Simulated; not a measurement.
## Single-point calculation of ZnCl2

- system: ZnCl2 (I-42d, 6 atoms in the cell)
- method: DFT PBE, scalar-relativistic, plane waves, PAW, no spin polarisation

The structure derives from an entry of the Crystallography Open Database. It belongs to a series of runs on one base structure; here: formal polarisation by the Berry phase.

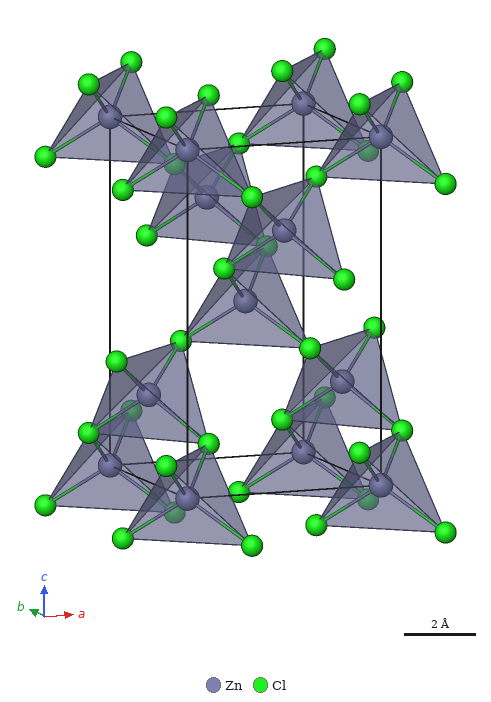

Figure 1. The structure (polyhedral view of the cell 2 times as large as that of the calculation, set on its symmetry axes, seen slightly off an axis; polyhedra are completed across the faces of the cell). An atom can appear more than once, as a periodic image.

Input file
```yaml
crystal:
  lattice:
    - [-2.9536591324, 2.9536591324, 5.0143673098]
    - [2.9536591324, -2.9536591324, 5.0143673098]
    - [2.9536591324, 2.9536591324, -5.0143673098]
  atoms:
    - { symbol: Zn, position: [0.0, 0.0, 0.0] }
    - { symbol: Zn, position: [0.75, 0.25, 0.5] }
    - { symbol: Cl, position: [0.375, 0.334921893, 0.459921893] }
    - { symbol: Cl, position: [0.665078107, 0.125, 0.040078107] }
    - { symbol: Cl, position: [0.875, 0.915078107, 0.540078107] }
    - { symbol: Cl, position: [0.084921893, 0.625, -0.040078107] }
basis:
  ecutwfc: 420
  ecutrho_ratio: 4
kpoints:
  mp_grid: { grid: [8, 8, 8] }
hamiltonian:
  xc: pbe
scf:
  occupations: { method: fixed }
  convergence: { dr2_threshold: 1.0e-11 }
output:
  forces: true
  stress: true
  eigenvalues: true
  polarization: {}
```

Launched with:
```bash
dft run input.yaml --threads 8 --pin off --max-ram 15360MiB --backend cpu --events-out ev --progress --plain --runs-dir out
```

The program's output
```
Engine: dft, aarch64-unknown-linux-gnu
Pseudopotentials: kind: paw
Pseudopotential: Zn, paw, valence charge 12, recommended cutoff 420 eV (normal), Zn.paw
Pseudopotential: Cl, paw, valence charge 7, recommended cutoff 420 eV (normal), Cl.paw
Functional definition: PBE
  parameter kappa = 0.804
  parameter beta = 0.06672455060314922
  exchange = pbe_x(kappa = kappa, mu = beta*pi^2/3)
  correlation = pbe_c(beta = beta)
Crystal: 6 atoms, lattice volume = 174.983 Å³
Basis set: ecut = 420 eV, 3401 PW (Γ), exchange–correlation on 90×90×90 points (8 copies of the dense FFT grid, shifted against one another)
Bands: 32, of which v1, the nominal top of the filled ones, is band 26 counted from 1 (25 counted from 0)
Symmetry: 8 space group operations
Space group: I-42d (ITA 122), of the structure as read, at distance tolerance 5.6e-5 Å
k-points: 59 of 512 (time reversal used)
Non-local potential: Zn, projectors of the file, l = 0: 2, l = 1: 2, l = 2: 3, l = 3: 1
Non-local potential: Cl, projectors of the file, l = 0: 2, l = 1: 2, l = 2: 2
PAW form: soft (Blöchl's): semilocal exchange-correlation on the pseudo side does not see the compensation charge
PAW one-centre angular grid: Zn, 590 points (default); XC on 64 Gauss nodes
PAW one-centre angular grid: Cl, 110 points (default); XC on 64 Gauss nodes
Initial density: superposition of atomic densities (neutral atoms: chi_scale 0, normalization atom), corrected by the library's trained network
Initial wavefunctions: pseudopotential atomic-orbital guess
Functional: x = pbe(κ = 0.804, μ = 0.2195149727645171), c = pbe(β = 0.06672455060314922)
SCF iter   1: F=—  HF=-10963.006421 eV  |F-HF|=—  |Δ(HF+E_count)|=         —  Δρ=4.86e-4  dr2=2.25e-4  ethr=1.77e-3  ⟨swp⟩=5.2  Hψ=7503  notcnv=0  defer=217
preconditioner: auto → Resta (q_TF=auto, 2.229 Å⁻¹)  ε∞=4.0  [insulator: Δε(μ)=4.102 eV  Ē_g=11.699 eV  n_scr=34 (ndim 8)  ℏωp=20.2 eV  f_vac=0.218  ε∞_Penn≈4.0]
SCF iter   2: F=—  HF=-10963.006528 eV  |F-HF|=—  |Δ(HF+E_count)|=   1.07e-4  Δρ=2.87e-4  dr2=8.06e-5  ethr=4.32e-7  ⟨swp⟩=2.8  Hψ=4492  notcnv=0  defer=236
SCF iter   3: F=—  HF=-10963.006580 eV  |F-HF|=—  |Δ(HF+E_count)|=   5.16e-5  Δρ=1.16e-4  dr2=1.52e-5  ethr=1.55e-7  ⟨swp⟩=3.0  Hψ=3642  notcnv=0  defer=236
SCF iter   4: F=—  HF=-10963.006617 eV  |F-HF|=—  |Δ(HF+E_count)|=   3.75e-5  Δρ=4.63e-5  dr2=3.76e-6  ethr=2.92e-8  ⟨swp⟩=2.0  Hψ=3323  notcnv=0  defer=236
SCF iter   5: F=—  HF=-10963.006680 eV  |F-HF|=—  |Δ(HF+E_count)|=   6.33e-5  Δρ=2.31e-5  dr2=8.77e-7  ethr=7.23e-9  ⟨swp⟩=2.0  Hψ=3069  notcnv=0  defer=139
SCF iter   6: F=—  HF=-10963.006681 eV  |F-HF|=—  |Δ(HF+E_count)|=   4.13e-7  Δρ=7.94e-6  dr2=1.63e-7  ethr=1.69e-9  ⟨swp⟩=2.0  Hψ=2893  notcnv=0  defer=139
SCF iter   7: F=—  HF=-10963.006681 eV  |F-HF|=—  |Δ(HF+E_count)|=   6.84e-8  Δρ=2.05e-6  dr2=9.53e-9  ethr=3.13e-10  ⟨swp⟩=2.0  Hψ=2482  notcnv=0  defer=139
SCF iter   8: F=—  HF=-10963.006681 eV  |F-HF|=—  |Δ(HF+E_count)|=   1.05e-9  Δρ=4.26e-7  dr2=6.04e-10  ethr=1.83e-11  ⟨swp⟩=2.4  Hψ=3302  notcnv=0  defer=140
SCF iter   9: F=—  HF=-10963.006681 eV  |F-HF|=—  |Δ(HF+E_count)|=  2.55e-11  Δρ=1.25e-7  dr2=4.15e-11  ethr=1.16e-12  ⟨swp⟩=2.0  Hψ=2478  notcnv=0  defer=140
SCF iter  10: F=-10963.006681 eV  HF=-10963.006681 eV  |F-HF|=5.46e-12  |Δ(HF+E_count)|=  1.82e-12  Δρ=2.76e-8  dr2=1.03e-12  ethr=1.00e-12  ⟨swp⟩=13.4  Hψ=11529  notcnv=0
SCF 1 converged in 10 iterations: F = -10963.006681 eV  dr2 = 1.03e-12
  greatest PAW one-centre occupation: 0.986 electrons in one spin orbital (limit 2), on the Zn atom at site 0 (counted from 0), in its partial waves of l = 2
```

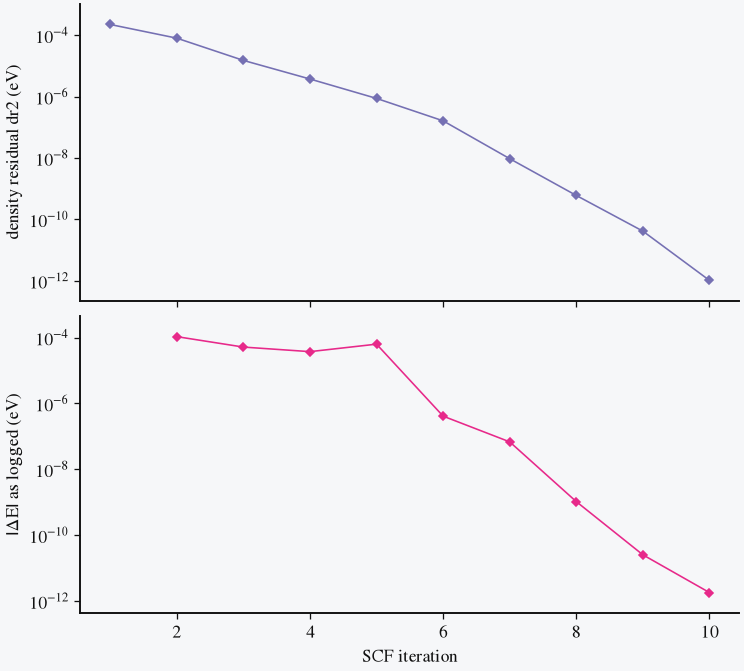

Figure 2. Convergence of the self-consistent field: density residual dr2 and size of the energy change against the SCF iteration. The residual falls at every step.

```
NSCF: frozen V_eff on 62 k-points
SCF converged after 10 iterations
Free energy (F): -10963.006681 eV
Harris-Foulkes:  -10963.006681 eV  (|F-HF|=5.46e-12)
Internal energy: -10963.006681 eV  (E = F + TS)
E sigma→0 (E₀):  -10963.006681 eV
Fermi energy:    0.050307 eV
--- Per-component energies (eV) ---
  E_band       = -230.591699
  E_kinetic    = 902.874746
  E_local      = -6126.026477  (includes V_loc(G=0)·N_el)
  E_nonlocal   = 1349.546108
  E_hartree    = 2511.422799
  E_xc         = -698.947527
  E_vxc        = -586.822254  (∫ρ·V_xc dr)
  E_paw        = -6299.868963  (= ΣΔE_a)
  E_vpaw       = -793.009013  (= ΣTr[D̂ρ^β])
  E_aug_tail   = -0.000367  (compensation charges beyond the density's cutoff)
  E_ewald      = -2602.007000
  E_smearing   = -0.000000  (= −TS)
  E_closure    = 0.000000  (closes the sum)
  Σ components = -10963.006681   (vs F -10963.006681, Δ=0.00e0)
--- Forces (eV/Å), atoms counted from 1 ---
  atom   1  Zn    -0.00000000    -0.00000000     0.00000000
  atom   2  Zn    -0.00000000     0.00000000     0.00000000
  atom   3  Cl    -0.00000582     0.00000000     0.00000000
  atom   4  Cl    -0.00000000     0.00000582     0.00000000
  atom   5  Cl     0.00000582     0.00000000    -0.00000000
  atom   6  Cl    -0.00000000    -0.00000582     0.00000000
  max |Σ_I F_I| component: 1.82e-17 eV/Å
--- Stress (GPa, compression-positive) ---
        0.000229       0.000000       0.000000
       -0.000000       0.000229       0.000000
        0.000000       0.000000      -0.000636
  P = ⅓ Tr σ = -0.0001 GPa (-0.001 kbar)
--- Band table (eV; the first three rows and the last of 59) ---
  k-point 0: bands = ["-13.5832", "-13.0655", "-13.0655", "-12.9883", "-5.0594", "-4.9266", "-4.9266", "-4.7563", "-4.6688", "-4.5388", "-4.4757", "-4.4757", "-4.4734", "-4.4063", "-4.0752", "-2.1977", "-2.1340", "-2.1340", "-1.6129", "-1.3812", "-0.8118", "-0.7186", "-0.7186", "-0.0495", "-0.0495", "0.0503", "4.1534", "6.6968", "6.8967", "8.4466", "8.4466", "8.7485"]
  k-point 1: bands = ["-13.5568", "-13.0823", "-13.0714", "-12.9951", "-5.0545", "-4.9310", "-4.9266", "-4.7562", "-4.6636", "-4.5555", "-4.5089", "-4.4851", "-4.4558", "-4.4118", "-4.0195", "-2.5528", "-2.0919", "-1.8514", "-1.4998", "-1.4422", "-0.7593", "-0.6749", "-0.6596", "-0.1912", "-0.0785", "-0.0167", "4.3874", "6.6256", "7.0886", "8.1737", "8.5985", "8.7228"]
  k-point 2: bands = ["-13.4843", "-13.1267", "-13.0841", "-13.0176", "-5.0401", "-4.9439", "-4.9221", "-4.7682", "-4.6503", "-4.5841", "-4.5484", "-4.4993", "-4.4399", "-4.4386", "-3.8884", "-2.9261", "-1.9527", "-1.7015", "-1.5764", "-1.2244", "-0.6566", "-0.6145", "-0.5241", "-0.3713", "-0.1760", "-0.1606", "4.8876", "6.3750", "7.5303", "7.7107", "8.8823", "8.9128"]
  k-point 58: bands = ["-13.2921", "-13.2921", "-13.0718", "-13.0718", "-5.0095", "-5.0095", "-4.9025", "-4.9025", "-4.6825", "-4.6825", "-4.5821", "-4.5821", "-4.4766", "-4.4766", "-3.1143", "-3.1143", "-1.6148", "-1.6148", "-1.0453", "-1.0453", "-0.7841", "-0.7841", "-0.7626", "-0.7626", "-0.2966", "-0.2966", "5.8905", "5.8905", "6.7627", "6.7627", "7.6653", "7.6653"]
--- Formal polarisation (Berry phase): one branch of a lattice of values; only differences between neighbouring runs are physical ---
  axis  mesh            electronic          ionic      p = total  spread (rad)  least overlap  resolved gap  δp at fixed H ≤   (phases in cycles; p mod 1; gap in eV; gap and δp judge the states as solved, not the mesh's step, its correction or the SCF's stop)
  b1    8×8×8           0.50000000    23.00000000    23.50000000      0.001281         0.9777        4.1031           3.3e-6
  b2    8×8×8          -0.50000000    17.00000000    16.50000000      0.001281         0.9777        4.1031           3.3e-6
  b3    8×8×8          -1.00000000    13.00000000    12.00000000      0.000000         0.9696        4.1031           4.0e-6
  quantum along a1:   0.03729646 e/Å² =    59.755510 µC/cm²
  quantum along a2:   0.03729646 e/Å² =    59.755510 µC/cm²
  quantum along a3:   0.03729646 e/Å² =    59.755510 µC/cm²
  P = (  0.08439826,   0.32071339,   0.80237482) e/Å² = (  135.220921,   513.839499,  1285.546190) µC/cm²  (mod the quanta)
```

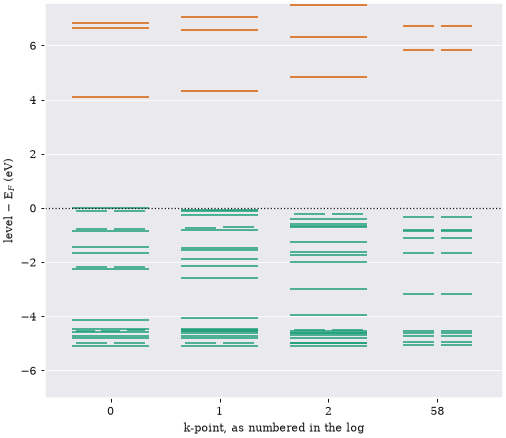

Figure 3. Kohn–Sham levels near the Fermi level (dotted) at the few k-points that the log prints; levels within 0.02 eV of each other stand side by side. Among these points the highest filled and lowest empty levels are 4.10 eV apart, which is the gap on the mesh.

Results in brief

| quantity | value |
| --- | --- |
| outcome | converged |
| space group (tolerance 0.01 Å) | I-42d (122) |
| electrons treated | 52 |
| free energy | −10963.0067 eV |
| Fermi energy | 0.050 eV |
| gap on the k-point mesh | 4.10 eV |
| pressure | 0.00 GPa |
| largest force (length of the vector) | under 0.001 eV/Å |
| hardware | 8 threads of Arm Neoverse V2, 24 GiB of memory available, shared host |
| wall time | 13 s (CPU time 94 s) |
| peak memory | 1.3 GiB |
